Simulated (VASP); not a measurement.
# Density of states of Al₂Cu

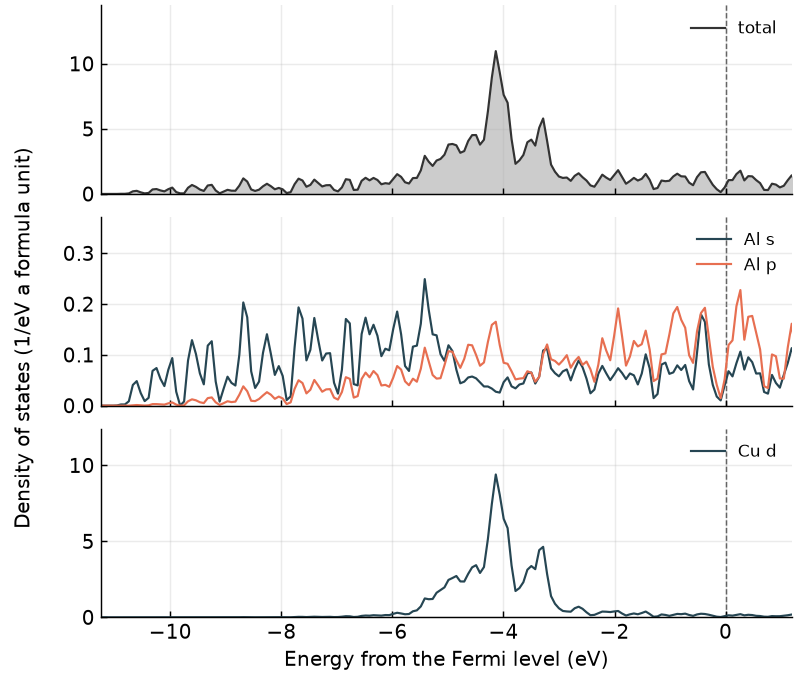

Khatyrkite (Al₂Cu), tetragonal, space group I4/mcm (No. 140), with a = 6.067 Å and c = 4.877 Å. Computed with PBE in VASP (a plane-wave cutoff of 360 eV and 7 × 7 × 7 k-points). Zero is the Fermi level.

At the Fermi level there are 0.58 states per eV and formula unit. The filled states reach without a break from zero down to about −10.7 eV and hold 17 electrons a formula unit; taken together they are mostly Cu d (about 55 %). The curves by orbital and the shares of the total count only what lies inside spheres round the atoms; the rest lies between them.

The run (VASP, SCF and DOS, PBE, spin-polarised, Al2Cu, 6 atoms, k-mesh 7×7×7, cutoff 360 eV) took 2 min on 1 MPI rank of AMD EPYC 7R43 (Zen 3), shared host.
